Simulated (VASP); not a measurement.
# Fe2P2O7: magnetic orders, part 5 of 5

Is Fe2P2O7 a ferromagnet or an antiferromagnet at this level? The start is a cell from a database of measured crystal structures.

VASP 6.6.1, plane waves and PAW; the level of theory is named at each step.

So far. Step 4 (Magnetic order, start order fm, signs ++): The largest moment at the end is 3.64 μB, and the moments of the cell sum to 8.00 μB. Step 5 (Magnetic order, start order AFM 1, signs +-): The largest moment at the end is 3.63 μB, and the moments of the cell sum to 0.00 μB.

**6. No spin polarisation**

This step: LDA, DFT+U (Fe d 2 eV), no spin polarisation; plane waves and PAW (Fe, P, O) (VASP 6.6.1).

A run without spin shows what magnetism as such gains.

INCAR

```
SYSTEM = Fe2P2O7
PREC = Normal
ENCUT = 480
EDIFF = 1E-06
NELM = 150
ISMEAR = 0
SIGMA = 0.05
LREAL = .FALSE.
ALGO = Normal
GGA = CA
NBANDS = 45
LDAU = .TRUE.
LDAUTYPE = 2
LDAUL = 2 -1 -1
LDAUU = 2 0 0
LDAUJ = 0 0 0
LDAUPRINT = 1
LASPH = .TRUE.
LMAXMIX = 4
LORBIT = 11
LWAVE = .FALSE.
LCHARG = .FALSE.
KPAR = 2
AMIX = 0.2
BMIX = 1E-04
AMIX_MAG = 0.8
BMIX_MAG = 1E-04
```

POSCAR

```
Fe2P2O7
1.0
    4.4452338928      0.0098022343      0.0228697615
   -0.8037541596      5.1011203660     -0.0094832425
   -0.7288915193     -1.4134316752      5.1229344860
Fe P O
2 2 7
Direct
    0.4843319318      0.3164194366      0.6966524948
    0.5156680682      0.6835805634      0.3033475052
    0.0928446498      0.7799942829      0.7829621338
    0.9071553502      0.2200057171      0.2170378662
    0.2821569086      0.6175228078      0.9213215895
    0.7178430914      0.3824771922      0.0786784105
    0.2805885902      0.9327297318      0.6276664447
    0.7194114098      0.0672702682      0.3723335553
    0.2147719566      0.3854355529      0.3753819963
    0.7852280434      0.6145644471      0.6246180037
    0.0000000000      0.0000000000      0.0000000000
```

KPOINTS

```
Automatic mesh
0
Gamma
4 4 3
0 0 0
```

PAW data sets: Fe, P and O (LDA family, release 64).

Started as:

```
mpirun -np 2 vasp_std
```

Output:

```text
[... set-up lines as in an earlier step ...]
 entering main loop
       N       E                     dE             d eps       ncg     rms          rms(c)
DAV:   1     0.756078125402E+03    0.75608E+03   -0.30141E+04  2340   0.151E+03
DAV:   2     0.176712486482E+02   -0.73841E+03   -0.68637E+03  2461   0.415E+02
DAV:   3    -0.896917915469E+02   -0.10736E+03   -0.10414E+03  2936   0.182E+02
DAV:   4    -0.941013206103E+02   -0.44095E+01   -0.43589E+01  3208   0.402E+01
DAV:   5    -0.942875646464E+02   -0.18624E+00   -0.18579E+00  3280   0.715E+00    0.378E+01
DAV:   6    -0.853405409739E+02    0.89470E+01   -0.20766E+01  3488   0.341E+01    0.270E+01
DAV:   7    -0.845100654877E+02    0.83048E+00   -0.70025E+00  3440   0.144E+01    0.162E+01
DAV:   8    -0.848313880039E+02   -0.32132E+00   -0.10194E+00  3264   0.112E+01    0.583E+00
DAV:   9    -0.849639614237E+02   -0.13257E+00   -0.67853E-01  3488   0.109E+01    0.236E+00
DAV:  10    -0.849029598362E+02    0.61002E-01   -0.30954E-01  3376   0.696E+00    0.897E-01
DAV:  11    -0.849123768044E+02   -0.94170E-02   -0.33030E-02  2976   0.125E+00    0.581E-01
DAV:  12    -0.849103630486E+02    0.20138E-02   -0.24721E-02  3504   0.131E+00    0.219E-01
DAV:  13    -0.849105840961E+02   -0.22105E-03   -0.29376E-03  3408   0.512E-01    0.104E-01
DAV:  14    -0.849106352294E+02   -0.51133E-04   -0.35170E-04  3488   0.223E-01    0.428E-02
DAV:  15    -0.849106351473E+02    0.82038E-07   -0.59652E-05  3576   0.749E-02    0.271E-02
DAV:  16    -0.849106317177E+02    0.34296E-05   -0.19607E-05  3592   0.379E-02    0.135E-02
DAV:  17    -0.849106318386E+02   -0.12082E-06   -0.28288E-06  2056   0.165E-02
   1 F= -.84910632E+02 E0= -.84910632E+02  d E =-.962722E-19
```

It took 41 s on 2 MPI ranks of Intel Xeon Platinum 8259CL at 2.50GHz (Skylake/Cascade Lake), shared host; peak memory 0.4 GiB.

From OUTCAR (step 6):

```text
   k-points           NKPTS =     26   k-points in BZ     NKDIM =     26   number of bands    NBANDS=     45

   NELECT =      68.0000    total number of electrons

atom =   1  type =  1  l = 2

 onsite density matrix

spin component  1

  0.4766  0.1085  0.2342 -0.1370  0.2473
  0.1085  0.7679  0.1173  0.2929 -0.0293
  0.2342  0.1173  0.6313 -0.2225 -0.1502
 -0.1370  0.2929 -0.2225  0.4610  0.0249
  0.2473 -0.0293 -0.1502  0.0249  0.8086

spin component  2

 occupancies and eigenvectors

  o =  0.1363  v = -0.4433  0.4560 -0.1754 -0.7318  0.1708  0.0000  0.0000  0.0000  0.0000  0.0000      0.0000  0.0000  0.0000  0.0000  0.0000  0.0000  0.0000  0.0000  0.0000  0.0000
  o =  0.1363  v =  0.0000  0.0000  0.0000  0.0000  0.0000 -0.4433  0.4560 -0.1754 -0.7318  0.1708      0.0000  0.0000  0.0000  0.0000  0.0000  0.0000  0.0000  0.0000  0.0000  0.0000
  o =  0.1787  v =  0.0000  0.0000  0.0000  0.0000  0.0000 -0.6358 -0.1133  0.6106  0.2568  0.3797      0.0000  0.0000  0.0000  0.0000  0.0000  0.0000  0.0000  0.0000  0.0000  0.0000
  o =  0.1787  v = -0.6358 -0.1133  0.6106  0.2568  0.3797  0.0000  0.0000  0.0000  0.0000  0.0000      0.0000  0.0000  0.0000  0.0000  0.0000  0.0000  0.0000  0.0000  0.0000  0.0000
  o =  0.9380  v = -0.1320 -0.1204 -0.6853  0.3165  0.6310  0.0000  0.0000  0.0000  0.0000  0.0000      0.0000  0.0000  0.0000  0.0000  0.0000  0.0000  0.0000  0.0000  0.0000  0.0000
  o =  0.9380  v =  0.0000  0.0000  0.0000  0.0000  0.0000 -0.1320 -0.1204 -0.6853  0.3165  0.6310      0.0000  0.0000  0.0000  0.0000  0.0000  0.0000  0.0000  0.0000  0.0000  0.0000
  o =  0.9459  v =  0.4655 -0.4229  0.2675 -0.4815  0.5487  0.0000  0.0000  0.0000  0.0000  0.0000      0.0000  0.0000  0.0000  0.0000  0.0000  0.0000  0.0000  0.0000  0.0000  0.0000
  o =  0.9459  v =  0.0000  0.0000  0.0000  0.0000  0.0000  0.4655 -0.4229  0.2675 -0.4815  0.5487      0.0000  0.0000  0.0000  0.0000  0.0000  0.0000  0.0000  0.0000  0.0000  0.0000
  o =  0.9465  v =  0.0000  0.0000  0.0000  0.0000  0.0000 -0.4064 -0.7654 -0.2348 -0.2578 -0.3569      0.0000  0.0000  0.0000  0.0000  0.0000  0.0000  0.0000  0.0000  0.0000  0.0000
  o =  0.9465  v = -0.4064 -0.7654 -0.2348 -0.2578 -0.3569  0.0000  0.0000  0.0000  0.0000  0.0000      0.0000  0.0000  0.0000  0.0000  0.0000  0.0000  0.0000  0.0000  0.0000  0.0000

atom =   2  type =  1  l = 2

 onsite density matrix

spin component  1

spin component  2

 occupancies and eigenvectors

 E-fermi :   4.6275

 k-point     1 :       0.0000    0.0000    0.0000
  band No.  band energies     occupation
    ...
     30       3.7870      2.00000
     31       3.8406      2.00000
     32       3.9987      2.00000
     33       4.0991      2.00000
     34       4.2744      2.00000
     35       5.5782      0.00000
     36       5.6080      0.00000
     37       5.7124      0.00000
     38       6.1170      0.00000
     39       7.8102      0.00000
    ...

 k-point     2 :       0.2500   -0.0000    0.0000
  band No.  band energies     occupation
    ...
     30       3.7828      2.00000
     31       3.8181      2.00000
     32       4.0039      2.00000
     33       4.1382      2.00000
     34       4.1970      2.00000
     35       5.6003      0.00000
     36       5.7103      0.00000
     37       5.9475      0.00000
     38       6.2940      0.00000
     39       8.6692      0.00000
    ...

  Total       -6.5275279     -5.7104114    -10.0199313      2.3949032     -0.5624268      0.7769076
  in kB      -89.9574294    -78.6965514   -138.0870800     33.0047365     -7.7509393     10.7067507
  external PRESSURE =    -102.2470203 kB  Pullay stress =       0.0000000 kB

 POSITION                                       TOTAL-FORCE (eV/Angst)
 -----------------------------------------------------------------------------------
      1.39086      0.63417      3.57698         0.393035      1.196147     -0.657521
      1.52173      3.06332      1.55934        -0.393035     -1.196147      0.657521
     -0.78490      2.87309      4.00579         0.005970      0.535214      0.120918
      3.69749      0.82440      1.13053        -0.005970     -0.535214     -0.120918
      0.08637      1.85060      4.72047         0.539103     -0.846231      0.533268
      2.82621      1.84689      0.41585        -0.539103      0.846231     -0.533268
      0.04010      3.87355      3.21307         0.083950      0.228134     -0.338393
      2.87249     -0.17606      1.92326        -0.083950     -0.228134      0.338393
      0.37130      1.43768      1.92431         1.199194      0.202223      0.738586
      2.54128      2.25981      3.21201        -1.199194     -0.202223     -0.738586
      0.00000      0.00000      0.00000         0.000000      0.000000     -0.000000
 -----------------------------------------------------------------------------------
    total drift:                                0.000000      0.000000     -0.000000

  FREE ENERGIE OF THE ION-ELECTRON SYSTEM (eV)
  ---------------------------------------------------
  free  energy   TOTEN  =       -84.9106318386 eV

  energy  without entropy=      -84.9106318386  energy(sigma->0) =      -84.91063184

[... 7 parts as in an earlier step ...]

[... 8 further parts left out ...]
```

This run has no spin polarisation, although Fe can carry a moment.

This step gave:

| Property | Result |
| --- | --- |
| electronic cycles | 17 |
| free energy (TOTEN) | -84.9106 eV |
| Fermi energy | 4.628 eV |
| gap on the k-mesh | 1.126 eV |
| least direct gap on the k-mesh | 1.171 eV |

Force by atom:

```csv
atom,x (eV/Å),y (eV/Å),z (eV/Å),size
Fe1,0.39,1.20,-0.66,1.42
Fe2,-0.39,-1.20,0.66,1.42
P3,0.01,0.54,0.12,0.55
P4,-0.01,-0.54,-0.12,0.55
O5,0.54,-0.85,0.53,1.14
O6,-0.54,0.85,-0.53,1.14
O7,0.08,0.23,-0.34,0.42
O8,-0.08,-0.23,0.34,0.42
O9,1.20,0.20,0.74,1.42
O10,-1.20,-0.20,-0.74,1.42
O11,0.00,0.00,0.00,0.00
```

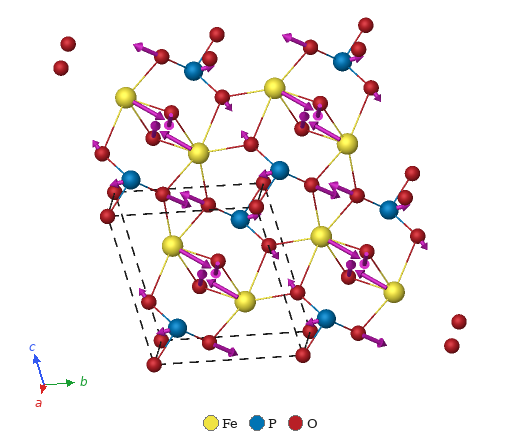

Force as arrows, the longest 1.42 eV/Å. Bonds to atoms that aren't drawn are left out. 1×2×2 cells are drawn. Some periodic images of atoms are drawn too.

Energy at zero smearing: -84.91063 eV.

**7. Summary**

This step: collinear magnetic orders, LDA, DFT+U (Fe d 2 eV); plane waves and PAW (VASP 6.6.1).

This step runs nothing: it gathers the runs above.

This step gave:

```yaml
mean_moment_in_the_lowest_run: 3.63 μB
nearest_neighbour_exchange: -0.7301 meV
```

Orders, by row:

```csv
order,signs,energy above the lowest (meV/magnetic atom),total moment (μB),mean moment on carriers (μB),gap on the mesh (eV),"signs at the end, of the atoms given a moment"
fm,++,0.73,8,3.644,1.125,++
afm 1,+-,0,0,3.63,1.345,+-
nm,,1710,0,0,1.126,-
```

E = E0 - sum over pairs, each once, of J e_i.e_j with unit vectors; J > 0 favours parallel moments; fitted to the orders that kept their signs. Exchange, by row:

```csv
pair,distance in the start cell (Å),J (meV)
Fe-Fe,3.22,-0.73
```

**8. Outcome**

* mean moment in the lowest run: 3.63 μB
* nearest-neighbour exchange: -0.730 meV

In words: The lowest run started as afm 1 and holds 3.63 μB on average over the atoms that were given a moment; the next state, from fm, lies 0.7 meV a magnetic atom higher. It ends with the signs +- and a net moment of 0.00 μB a cell: opposed moments that cancel. The fit has as many unknowns as energies, so it is exact by construction and farther shells are lumped into these constants. Only these collinear orders were tried, and their comparison leaves spin-orbit coupling out.

[Lines on the potential files, build, host, timing and source positions are cut from VASP's logs without a mark.]

[Logs are printed without paths, hosts, clocks, repeated set-up lines and the standing remarks that a program may print on its own settings, such as how far it seeks lower states.]

[Hosts, paths, dates, database ids (printed as entryN), source tags and the programs' standing remarks are cut or masked in the printed files.]

[Runs that stopped without an error message from VASP are left out.]

[In band tables of VASP the shares of atoms and orbitals are scaled to a sum of 1 inside the atoms' spheres.]
